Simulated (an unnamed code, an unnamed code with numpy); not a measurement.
# HfO2: Seebeck coefficient, 600 K against p-type doping, fitted and tested on a withheld row

System: HfO2, 2 Hf and 4 O in the cell, space group P4_2/nmc. Cell as run: a = 3.567, b = 3.567, c = 5.166 Å, angles 90.0, 90.0, 90.0°, 6 atoms. From the study “Band extrema and thermoelectric coefficients of HfO2”.

Method: DFT PBEsol, scalar-relativistic, plane waves, PAW; PAW set soft_1 (unnamed code). Settings shared by all rows: cutoff 600 eV. At 300 K and 1e18 cm⁻³ the electrons give a Lorenz number of 2.17e-8 V²/K², against 1.86e-8 for one parabolic band: non-parabolic or further bands raise it, and so does an edge that the interpolation resolves poorly, so the value is rough. Semilocal functionals usually give gaps that are too small, and light masses that are too light along with them. Spin–orbit coupling is left out, which can shift and split bands of the heavier elements.

Boltzmann transport in rigid bands with a constant relaxation time, without phonon drag. Mean of the diagonal.

Results; the value marked ? is withheld:

```csv
p-type doping (cm⁻³),"Seebeck coefficient, 600 K (μV/K)"
1.000e17,1077.0
1.000e18,?
3.000e18,783.9
1.000e19,680.2
3.000e19,585.6
1.000e20,482.1
3.000e20,388.2
1.000e21,286.8
```

**Question.** Fit the rows given and predict the Seebeck coefficient, 600 K at p-type doping = 1.000e18 cm⁻³.

**Law.** For a non-degenerate semiconductor the Seebeck coefficient moves by (k/e) ln 10 = 198 μV/K for each decade of carriers, a straight line in log10 n. Only rows with |S| over 200 μV/K (a picked bound, near the onset of degeneracy) and past any maximum of |S| are used. In symbols, S = c0 + c1 log10 n, with Seebeck coefficient, 600 K in μV/K.

**Fit.** Least squares on 7 rows: the means are 19.3473 for log10 n and 611.971 for the value; the sums about the means are Sxx = 10.8383 and Sxy = -2143.28. So c1 = Sxy/Sxx = -197.75 and c0 = 611.971 − c1 × 19.3473 = 4437.9.

```csv
p-type doping (cm⁻³),log10 n,computed,fit,computed − fit
1.000e17,17,1077.0,1076.15,0.85
3.000e18,18.477,783.9,784.07,-0.17
1.000e19,19,680.2,680.65,-0.45
3.000e19,19.477,585.6,586.32,-0.72
1.000e20,20,482.1,482.90,-0.80
3.000e20,20.477,388.2,388.57,-0.37
1.000e21,21,286.8,285.15,1.65
```

The slope is -198 μV/K a decade, 100 % of the non-degenerate 198.

**Prediction.** At p-type doping = 1.000e18 cm⁻³, log10 n = 18, so the law predicts 878.40 μV/K. The computed value is 878.6 μV/K, 0.20 above the prediction (under 0.1 % of it). The row lies between fitted rows, so this is an interpolation. The miss is smaller than the rms residual of the fit, 0.84.

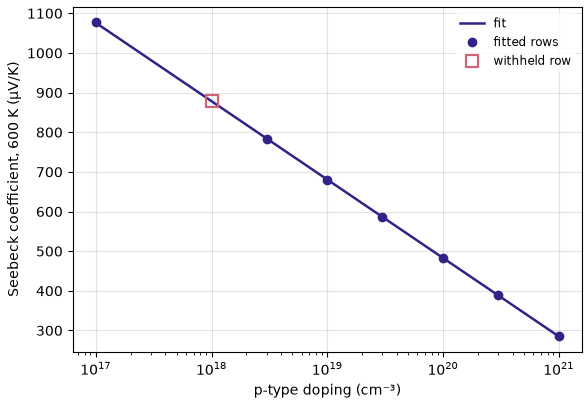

The rows, the fitted law and the withheld row.

Wall times in the study that this comes from, which may hold more runs than are used here (unnamed code, PBEsol, HfO2, 6 atoms, k-mesh 6×6×4, cutoff 600 eV), all on 4 threads of Arm Neoverse V1, shared host:

| run | dense mesh | runs | wall time |
| --- | --- | --- | --- |
| SCF | – | 1 | 3.3 s |
| cell relaxation | – | 2 | 6.3 to 16 s each |
| SCF, dense-mesh levels and bands, from a saved state | 14×14×10 | 1 | 14 s |
| SCF and states at listed k-points, from a saved state | – | 3 | 3.9 to 15 s each |

Each time is that of one step. Some steps read the files of earlier runs, which need not all be listed here.

[Launcher and loader lines and one remark on files are left out of these logs.]

[Logs are printed without paths, hosts, clocks, repeated set-up lines and the standing remarks that a program may print on its own settings, such as how far it seeks lower states.]

[Hosts, paths, dates, database ids (printed as entryN), source tags and the programs' standing remarks are cut or masked in the printed files.]
